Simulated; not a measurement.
# SnO2 (P4_2/mnm): V in place of Sn, part 2 of 3

What happens around V in place of Sn in SnO2 (P4_2/mnm)? The defect sits in a supercell of 24 host atoms, whose cell is held, in several charge states.

DFT PBEsol, scalar-relativistic, plane waves, PAW. The steps go on from the part before.

## 6. More of the same log: V_Sn, charge +0, atoms relaxed at the host's cell

Output, continued:

```text
SCF iter   4: F=—  HF=-53509.207309 eV  |F-HF|=—  |Δ(HF+E_count)|=   9.50e-7  Δρ=1.10e-4 (↑1.10e-4 ↓3.84e-5)  dr2=8.25e-5  dr2_m=4.95e-6  M=0.966 μB ∫|m|=1.238 μB  β_m=0.36  ethr=1.48e-8  ⟨swp⟩=2.1  Hψ=3347  notcnv=0  defer=314  recentre
SCF iter   5: F=—  HF=-53509.207303 eV  |F-HF|=—  |Δ(HF+E_count)|=   5.90e-6  Δρ=1.33e-5 (↑1.33e-5 ↓1.01e-5)  dr2=1.19e-6  dr2_m=4.87e-8  M=0.963 μB ∫|m|=1.236 μB  β_m=0.57  ethr=1.48e-8  ⟨swp⟩=2.0  Hψ=3241  notcnv=0  defer=314
SCF iter   6: F=—  HF=-53509.207303 eV  |F-HF|=—  |Δ(HF+E_count)|=   1.14e-7  Δρ=4.55e-6 (↑4.55e-6 ↓3.93e-6)  dr2=1.62e-7  dr2_m=4.40e-9  M=0.963 μB ∫|m|=1.236 μB  β_m=0.56  ethr=5.75e-10  ⟨swp⟩=2.0  Hψ=3319  notcnv=0  defer=314
SCF iter   7: F=-53509.207303 eV  HF=-53509.207303 eV  |F-HF|=1.07e-8  |Δ(HF+E_count)|=   3.40e-9  Δρ=2.13e-6 (↑2.13e-6 ↓1.55e-6)  dr2=3.42e-8  dr2_m=1.46e-9  M=0.963 μB ∫|m|=1.236 μB  ethr=4.83e-11  ⟨swp⟩=9.6  Hψ=7366  notcnv=0
SCF 5 converged in 7 iterations: F = -53509.207303 eV  dr2 = 3.42e-8
relax step   5: F+E_penalty+E_count = -53509.20730271 eV  Δ(F+E_penalty+E_count) = -4.975e-4 eV  max|allowed force component| = 1.425e-2 eV/Å  Δτ_max = 0.0041 Å  (7 SCF iters, accepted)
SCF converged after 7 iterations
Magnetization: 0.9627 μB (103.9814 up, 103.0186 down)
Absolute magnetization: 1.2307 μB (∫|ρ↑−ρ↓|, with the PAW one-centre terms)
Spin contamination: 0.0177 ħ² per cell (⟨S²⟩ above its minimum at these occupations)
Per-site moments (μB) at R_I (Å): [(0.7513801248058389, 0.8052077134805345), (0.00796306528589288, 0.8546417398656975), (0.0003983594498728764, 0.8476370654676946), (0.007963065285892738, 0.8546417398656974), (0.00010090939966208105, 0.8517006008561098), (0.0001009093996621894, 0.8517006008561101), (0.0032631825017699666, 0.8508345517393129), (0.003263182501769999, 0.8508345517393128), (-0.017673248864572427, 0.8204671738347273), (0.005993764410316202, 0.8546417398656985), (0.0006268421027683792, 0.8476370654676946), (0.005993764410316207, 0.8546417398656977), (-0.017673248864572277, 0.8204671738347282), (0.005993764410316211, 0.8546417398656975), (0.0006268421027683894, 0.8476370654676956), (0.005993764410316196, 0.8546417398656974), (-0.01706161451329568, 0.8052077134805351), (-0.017061614513295745, 0.805207713480535), (0.0010674275970927547, 0.8517006008561105), (0.0010674275970926344, 0.8517006008561103), (-0.01706161451329572, 0.8052077134805349), (-0.01706161451329574, 0.8052077134805345), (0.0010674275970926157, 0.8517006008561098), (0.0010674275970926784, 0.8517006008561101)]
Free energy (F): -53509.207303 eV
Harris-Foulkes:  -53509.207303 eV  (|F-HF|=1.07e-8)
Internal energy: -53509.206625 eV  (E = F + TS)
E sigma→0 (E₀):  -53509.206964 eV
Entropy (-TS):   -0.000678 eV (-0.028 meV/atom)
Fermi energy:    10.068007 eV
--- Per-component energies (eV) ---
  E_band       = -769.839079
  E_kinetic    = 4447.376142
  E_local      = -12114.403549  (includes V_loc(G=0)·N_el)
  E_nonlocal   = 532.139935
  E_hartree    = 6020.825361
  E_xc         = -3924.281767
  E_vxc        = -2312.509174  (∫ρ·V_xc dr)
  E_paw        = -32053.308336  (= ΣΔE_a)
  E_vpaw       = -3364.133297  (= ΣTr[D̂ρ^β])
  E_aug_tail   = 0.039502  (compensation charges beyond the density's cutoff)
  E_ewald      = -16420.302077
  E_core_change = 2.708164  (= ΣΔE_core)
  E_smearing   = -0.000678  (= −TS)
  E_closure    = 0.000000  (closes the sum)
  Σ components = -53509.207303   (vs F -53509.207303, Δ=0.00e0)
--- Forces (eV/Å), atoms counted from 1 ---
  atom   1  V      0.00000000    -0.00000000     0.00000000
  atom   2  Sn     0.00000000     0.00000000     0.01425401
  atom   3  Sn    -0.00000000     0.00000000     0.00000000
  atom   4  Sn     0.00000000     0.00000000    -0.01425401
  atom   5  Sn     0.00000000    -0.00000000     0.00983742
  atom   6  Sn     0.00000000     0.00000000    -0.00983742
  atom   7  Sn     0.00000000     0.00000000     0.00154998
  atom   8  Sn     0.00000000     0.00000000    -0.00154998
  atom   9  O     -0.00402344     0.00402344     0.00000000
  atom  10  O     -0.00113905     0.00113905     0.00021565
  atom  11  O     -0.00091609     0.00091609     0.00000000
  atom  12  O     -0.00113905     0.00113905    -0.00021565
  atom  13  O      0.00402344    -0.00402344     0.00000000
  atom  14  O      0.00113905    -0.00113905     0.00021565
  atom  15  O      0.00091609    -0.00091609     0.00000000
  atom  16  O      0.00113905    -0.00113905    -0.00021565
  atom  17  O      0.00217854     0.00217854     0.00118884
  atom  18  O      0.00217854     0.00217854    -0.00118884
  atom  19  O      0.00023546     0.00023546    -0.00246109
  atom  20  O      0.00023546     0.00023546     0.00246109
  atom  21  O     -0.00217854    -0.00217854     0.00118884
  atom  22  O     -0.00217854    -0.00217854    -0.00118884
  atom  23  O     -0.00023546    -0.00023546    -0.00246109
  atom  24  O     -0.00023546    -0.00023546     0.00246109
  max |Σ_I F_I| component: 1.30e-18 eV/Å
--- Band table (eV; the first three rows and the last of 16) ---
  k-point 0 ↑: bands = ["-55.5773", "-29.6430", "-29.4547", "-29.3379", "-12.1895", "-12.0264", "-11.8595", "-11.7975", "-11.7639", "-11.7402", "-11.7134", "-11.7094", "-11.6506", "-11.6276", "-11.5287", "-11.5002", "-11.3817", "-11.3019", "-11.2896", "-11.2431", "-11.2208", "-11.2153", "-11.1948", "-11.1894", "-11.1741", "-11.1475", "-11.1391", "-11.1357", "-11.1340", "-11.1285", "-11.1246", "-11.1231", "-11.1126", "-11.1055", "-11.0988", "-11.0920", "-11.0919", "-11.0761", "-11.0514", "-9.8671", "-8.5442", "-8.3100", "-8.2659", "-8.2270", "-8.1653", "-8.0193", "-7.9913", "-7.9079", "-7.8204", "-7.6173", "-7.4332", "-7.3566", "-6.9944", "-6.7539", "-6.6600", "0.7242", "1.5868", "1.6812", "1.7298", "1.9168", "2.1245", "3.5529", "4.3015", "4.3956", "4.6081", "4.7235", "4.7611", "4.8367", "4.8890", "4.8913", "4.9931", "5.3139", "5.3800", "5.4233", "5.5643", "5.5922", "5.7159", "5.7833", "5.7941", "5.8054", "6.1254", "6.2355", "6.4833", "6.5040", "6.6471", "6.8455", "6.9761", "7.0770", "7.1845", "7.2138", "7.5423", "7.5489", "7.6064", "7.7407", "7.8492", "7.9169", "7.9839", "7.9983", "8.0053", "8.0226", "8.0896", "8.1133", "8.8019", "9.9816", "10.1436", "10.6626", "10.8675", "11.8270", "13.2705", "13.4349", "13.4799", "14.0440", "14.0941", "14.4422", "14.5483", "14.9240", "14.9948", "17.0752", "17.1095", "17.4176", "17.5113", "17.9571", "18.3554", "18.4854", "18.6851", "18.9023", "18.9183", "18.9378", "19.1595"]
  k-point 1 ↑: bands = ["-55.5773", "-29.6430", "-29.4547", "-29.3379", "-12.0958", "-12.0044", "-11.9678", "-11.8904", "-11.8637", "-11.8608", "-11.7266", "-11.6248", "-11.5819", "-11.5174", "-11.4667", "-11.3782", "-11.3766", "-11.3663", "-11.2957", "-11.2661", "-11.2390", "-11.2076", "-11.1856", "-11.1673", "-11.1658", "-11.1655", "-11.1453", "-11.1378", "-11.1265", "-11.1253", "-11.1245", "-11.1172", "-11.1083", "-11.1082", "-11.1038", "-11.0988", "-11.0962", "-11.0753", "-11.0521", "-9.7050", "-9.1575", "-8.4736", "-8.2555", "-8.1816", "-8.1240", "-8.0214", "-7.9713", "-7.7751", "-7.6943", "-7.3687", "-7.3600", "-7.1094", "-7.0123", "-6.9014", "-6.8051", "0.7046", "0.8845", "1.1084", "1.6330", "2.6056", "3.1021", "3.8033", "3.9175", "4.0982", "4.4771", "4.8201", "4.8858", "4.9031", "5.0610", "5.1231", "5.1394", "5.1944", "5.2803", "5.5413", "5.5688", "5.6505", "5.7369", "5.9415", "5.9623", "6.0282", "6.1839", "6.2802", "6.2946", "6.4081", "6.5223", "6.6135", "6.6513", "6.7886", "6.8908", "7.2792", "7.3993", "7.4815", "7.7844", "7.8010", "7.8457", "7.8888", "7.9269", "7.9333", "8.0171", "8.0517", "8.0963", "8.1087", "8.5953", "9.8380", "10.7060", "10.8500", "11.2849", "11.7521", "13.1625", "13.2481", "13.2617", "13.3742", "13.9496", "14.4885", "14.9140", "15.8797", "15.9653", "16.1536", "16.5032", "17.2393", "17.3950", "17.6021", "17.7119", "18.0204", "18.1107", "18.7560", "19.0246", "19.2169", "19.5283"]
  k-point 2 ↑: bands = ["-55.5773", "-29.6430", "-29.4547", "-29.3380", "-12.1117", "-12.0381", "-11.9970", "-11.9270", "-11.8677", "-11.8142", "-11.6818", "-11.6571", "-11.5529", "-11.5223", "-11.4150", "-11.3670", "-11.3639", "-11.3325", "-11.2903", "-11.2637", "-11.2339", "-11.2072", "-11.1884", "-11.1646", "-11.1636", "-11.1595", "-11.1436", "-11.1394", "-11.1352", "-11.1234", "-11.1186", "-11.1176", "-11.1119", "-11.1110", "-11.1017", "-11.0994", "-11.0903", "-11.0781", "-11.0520", "-9.6495", "-8.9740", "-8.6934", "-8.5762", "-8.3966", "-8.1063", "-8.0786", "-8.0048", "-7.8733", "-7.8453", "-7.2859", "-7.1643", "-7.0199", "-6.8522", "-6.7660", "-6.6619", "1.0527", "1.2682", "1.5974", "1.8534", "2.1838", "2.5747", "3.4033", "3.7985", "4.1218", "4.2239", "4.2665", "4.3733", "4.4721", "4.8568", "4.8722", "4.9865", "5.0385", "5.2580", "5.4239", "5.4593", "5.6193", "5.7944", "5.8419", "5.8895", "6.1054", "6.2852", "6.5408", "6.5987", "6.7319", "6.8862", "7.0034", "7.1997", "7.2394", "7.2940", "7.3706", "7.5310", "7.5798", "7.6146", "7.6534", "7.7041", "7.7113", "7.7614", "7.9174", "7.9644", "8.0684", "8.1246", "8.2500", "8.5650", "9.9647", "10.7028", "10.8347", "11.3356", "11.9784", "12.6894", "13.3991", "13.7640", "14.0279", "14.1943", "14.3705", "14.8481", "15.5320", "15.5352", "16.5716", "16.7210", "16.7513", "17.1368", "17.7769", "17.8387", "18.1385", "18.5311", "18.7336", "18.7636", "19.0860", "19.1817"]
  k-point 7 ↓: bands = ["-54.6343", "-29.1940", "-28.3516", "-28.1037", "-12.1609", "-12.0561", "-12.0360", "-11.9234", "-11.8653", "-11.7995", "-11.7075", "-11.6087", "-11.4699", "-11.4581", "-11.3969", "-11.3805", "-11.3123", "-11.3037", "-11.2967", "-11.2516", "-11.2199", "-11.2134", "-11.1946", "-11.1945", "-11.1535", "-11.1450", "-11.1378", "-11.1362", "-11.1360", "-11.1341", "-11.1158", "-11.1153", "-11.1146", "-11.0936", "-11.0914", "-11.0892", "-11.0786", "-11.0741", "-11.0514", "-9.5359", "-8.8089", "-8.7529", "-8.7043", "-8.6595", "-8.5413", "-8.4172", "-8.2254", "-7.6285", "-7.3482", "-7.2881", "-7.0241", "-6.9028", "-6.7878", "-6.7837", "-6.6535", "1.4518", "1.7308", "1.8528", "2.0831", "2.1368", "2.2454", "3.2180", "3.6190", "3.7010", "3.8517", "4.0759", "4.1004", "4.3354", "4.6075", "4.6860", "4.8899", "5.1009", "5.3367", "5.3608", "5.4964", "5.5479", "5.7954", "5.8967", "6.2575", "6.3244", "6.5001", "6.6644", "6.7933", "6.9274", "7.1058", "7.1212", "7.2286", "7.3120", "7.3532", "7.4442", "7.4538", "7.5132", "7.5719", "7.5780", "7.6134", "7.7512", "7.8331", "7.9205", "8.0032", "8.0223", "8.0869", "8.1336", "8.3582", "11.0978", "11.2239", "11.6112", "11.9383", "13.0687", "13.0899", "13.7056", "13.8445", "14.1738", "14.2264", "14.4590", "14.8403", "15.3491", "15.5446", "16.8333", "16.9690", "17.0660", "17.1653", "17.2516", "17.6257", "18.0463", "18.1217", "18.1602", "18.5728", "19.0017", "19.3144"]
--- Relaxed structure (5 steps of the walk, 5 accepted, 0 SCFs on fresh bases) ---
  F+E_penalty+E_count = -53509.20730271 eV   max|allowed force component| = 1.425e-2 eV/Å
  atoms:
    - { symbol: V, position: [0.125, 0.625, 0.24999999999999997] }
    - { symbol: Sn, position: [0.878482735120732, 0.3784827351207321, 0.7569654702414643] }
    - { symbol: Sn, position: [0.625, 0.125, 0.24999999999999997] }
    - { symbol: Sn, position: [0.3715172648792678, 0.8715172648792677, 0.7430345297585357] }
    - { symbol: Sn, position: [0.7487663075666794, 0.7487663075666794, 0.49753261513335906] }
    - { symbol: Sn, position: [0.5012336924333204, 0.5012336924333204, 0.002467384866640965] }
    - { symbol: Sn, position: [0.2485450703942408, 0.2485450703942408, 0.4970901407884816] }
    - { symbol: Sn, position: [0.0014549296057592106, 0.0014549296057592106, 0.002909859211518421] }
    - { symbol: O, position: [0.4199483155315662, 0.625, 0.24999999999999997] }
    - { symbol: O, position: [0.18181125559134936, 0.3746637731021949, 0.7493275462043898] }
    - { symbol: O, position: [0.9297155725601005, 0.12499999999999999, 0.24999999999999997] }
    - { symbol: O, position: [0.6824837093869593, 0.8753362268978049, 0.7506724537956101] }
    - { symbol: O, position: [0.8300516844684336, 0.6249999999999999, 0.24999999999999997] }
    - { symbol: O, position: [0.5675162906130405, 0.3746637731021949, 0.7493275462043898] }
    - { symbol: O, position: [0.32028442743989927, 0.125, 0.24999999999999997] }
    - { symbol: O, position: [0.06818874440865075, 0.875336226897805, 0.7506724537956101] }
    - { symbol: O, position: [0.24117882347128441, 0.5546777316233866, 0.4823576469425689] }
    - { symbol: O, position: [0.008821176528715538, 0.3223200846808178, 0.017642353057431077] }
    - { symbol: O, position: [0.7509018682251045, 0.05705119217542548, 0.5018037364502093] }
    - { symbol: O, position: [0.4990981317748953, 0.8052474557252162, -0.0018037364502093056] }
    - { symbol: O, position: [0.2411788234712845, 0.9276799153191821, 0.4823576469425689] }
    - { symbol: O, position: [0.008821176528715538, 0.6953222683766132, 0.017642353057431077] }
    - { symbol: O, position: [0.7509018682251045, 0.4447525442747837, 0.5018037364502093] }
    - { symbol: O, position: [0.49909813177489537, 0.19294880782457444, -0.0018037364502093056] }
--- Löwdin populations: 24 sites ---
  site symbol       q [e]    m [muB]
     0      V     11.5758     0.9827
     1     Sn     12.3351     0.0265
     2     Sn     12.3070     0.0018
     3     Sn     12.3351     0.0265
     4     Sn     12.3240     0.0013
     5     Sn     12.3240     0.0013
     6     Sn     12.3206     0.0093
     7     Sn     12.3206     0.0093
     8      O      6.7351    -0.0221
     9      O      6.7771     0.0061
    10      O      6.7768     0.0008
    11      O      6.7771     0.0061
    12      O      6.7351    -0.0221
    13      O      6.7771     0.0061
    14      O      6.7768     0.0008
    15      O      6.7771     0.0061
    16      O      6.7225    -0.0221
    17      O      6.7225    -0.0221
    18      O      6.7787     0.0010
    19      O      6.7787     0.0010
    20      O      6.7225    -0.0221
    21      O      6.7225    -0.0221
    22      O      6.7787     0.0010
    23      O      6.7787     0.0010
  spilling = 0.004933 (of n_electrons = 207.000000)
```

It took 22 s on 8 threads of AMD EPYC 9B14 (Zen 4), shared host; peak memory 1.8 GiB.

Step by step:

```tsv
step	energy from step 1 (eV/cell)	largest force component (eV/Å)
1	0.0000	1.3717
2	-0.5199	0.4655
3	-0.5753	0.3133
4	-0.5794	0.0528
5	-0.5799	0.0143
```

Step 1 is the start.

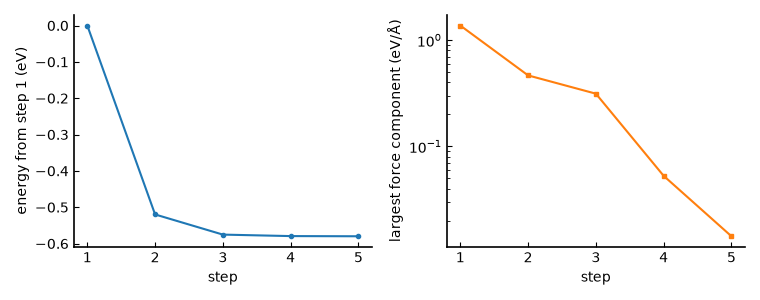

Energy and largest force along the relaxation.

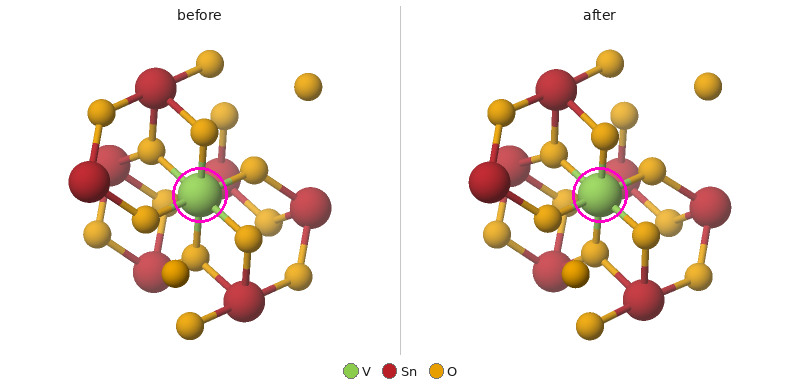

The structure before (left) and after (right), drawn at the same scale. Each atom of the cell is drawn once, at one copy chosen for all pictures, so bonds across the cell's faces may be missing.

The largest move, 0.12 Å, is shared by several atoms, O21 among them.

It ends with free energy -53509.207 eV, gap on the mesh 0.02 eV, cell moment 0.96 μB.

## 7. Charge +1, atoms relaxed

The input, input.yaml:

```yaml
crystal:
  lattice:
    - [-4.7684401829, 4.7684401829, 0.0]
    - [4.7684401829, 4.7684401829, 0.0]
    - [0.0, -4.7684401829, -6.4247913996]
  atoms:
    - { symbol: V, position: [0.125, 0.625, 0.25], spin: 2.0 }
    - { symbol: Sn, position: [0.8784827351, 0.3784827351, 0.7569654702] }
    - { symbol: Sn, position: [0.625, 0.125, 0.25] }
    - { symbol: Sn, position: [0.3715172649, 0.8715172649, 0.7430345298] }
    - { symbol: Sn, position: [0.7487663076, 0.7487663076, 0.4975326151] }
    - { symbol: Sn, position: [0.5012336924, 0.5012336924, 0.0024673849] }
    - { symbol: Sn, position: [0.2485450704, 0.2485450704, 0.4970901408] }
    - { symbol: Sn, position: [0.0014549296, 0.0014549296, 0.0029098592] }
    - { symbol: O, position: [0.4199483155, 0.625, 0.25] }
    - { symbol: O, position: [0.1818112556, 0.3746637731, 0.7493275462] }
    - { symbol: O, position: [0.9297155726, 0.125, 0.25] }
    - { symbol: O, position: [0.6824837094, 0.8753362269, 0.7506724538] }
    - { symbol: O, position: [0.8300516845, 0.625, 0.25] }
    - { symbol: O, position: [0.5675162906, 0.3746637731, 0.7493275462] }
    - { symbol: O, position: [0.3202844274, 0.125, 0.25] }
    - { symbol: O, position: [0.0681887444, 0.8753362269, 0.7506724538] }
    - { symbol: O, position: [0.2411788235, 0.5546777316, 0.4823576469] }
    - { symbol: O, position: [0.0088211765, 0.3223200847, 0.0176423531] }
    - { symbol: O, position: [0.7509018682, 0.0570511922, 0.5018037365] }
    - { symbol: O, position: [0.4990981318, 0.8052474557, -0.0018037365] }
    - { symbol: O, position: [0.2411788235, 0.9276799153, 0.4823576469] }
    - { symbol: O, position: [0.0088211765, 0.6953222684, 0.0176423531] }
    - { symbol: O, position: [0.7509018682, 0.4447525443, 0.5018037365] }
    - { symbol: O, position: [0.4990981318, 0.1929488078, -0.0018037365] }
  host:
    lattice:
      - [4.7684401829, 0.0, 0.0]
      - [0.0, 4.7684401829, 0.0]
      - [0.0, 0.0, 3.2123956998]
    atoms:
      - { symbol: Sn, position: [0.5, 0.5, 0.5] }
      - { symbol: Sn, position: [0.0, 0.0, 0.0] }
      - { symbol: O, position: [0.1937455605, 0.8062544395, 0.5] }
      - { symbol: O, position: [0.8062544395, 0.1937455605, 0.5] }
      - { symbol: O, position: [0.3062544395, 0.3062544395, 0.0] }
      - { symbol: O, position: [0.6937455605, 0.6937455605, 0.0] }
total_charge: 1
basis:
  ecutwfc: 420
  xc_grid: 2
kpoints:
  mp_grid: { grid: [3, 3, 3], shift: [0.0, 0.0, 0.0] }
hamiltonian:
  xc: pbesol
scf:
  occupations: { method: gaussian, width: 0.02 }
  lower_state_search: "off"
output:
  forces: true
  stress: false
  eigenvalues: true
  populations: true
  charged_corrections:
    defect_position: [0.125, 0.625, 0.25]
    epsilon: [[13.4816, 0.0, 0.0], [0.0, 13.4816, 0.0], [0.0, 0.0, 10.4263]]
  write_density: true
  write_potential: true
  elf: true
  volumetric_format: npy
magnetization:
  spin_polarized: true
relax:
  adjacent_minimum: "off"
  f_tol: 0.03
  max_steps: 40
```

Run with:

```
$ dft run input.yaml --threads 8 --pin off --max-ram 16384MiB --backend cpu --events-out ev --progress --plain --runs-dir out
```

What it wrote, cut to the lines that bear on the results:

```text
Warning: RAYON_NUM_THREADS=8 ignored (pool sized by the plan → 8); use --threads N
[...]
[... 5 set-up lines as earlier in the session ...]
[...]
Crystal: 24 atoms, lattice volume = 292.174 Å³
Basis set: ecut = 420 eV, 5725 PW (Γ), exchange–correlation on 96×96×108 points (8 copies of the dense FFT grid, shifted against one another)
[...]
spin-set hold released at iteration 8 (site moments contracting): the magnetisation degrees of freedom join the quasi-Newton model from the next iteration; the mixer history was flushed
[...]
SCF iter  16: F=-53518.789652 eV  HF=-53518.789652 eV  |F-HF|=2.36e-8  |Δ(HF+E_count)|=   2.24e-7  Δρ=3.64e-6 (↑3.64e-6 ↓3.32e-6)  dr2=1.77e-8  dr2_m=2.84e-8  M=0.000 μB ∫|m|=0.000 μB  ethr=7.22e-10  ⟨swp⟩=7.2  Hψ=12815  notcnv=0
WARN: the starting moments were not kept: the SCF closed with an absolute magnetisation of 2.6e-4 μB, where they sum to 2 μB in size (1 site). That is at most 0.1 of that sum. Measured as dr2_m measures the in/out step, that magnetisation stands 5.7e-9 eV from none, at or under the [...]
[...]
```

(Continued in part 3 of 3.)
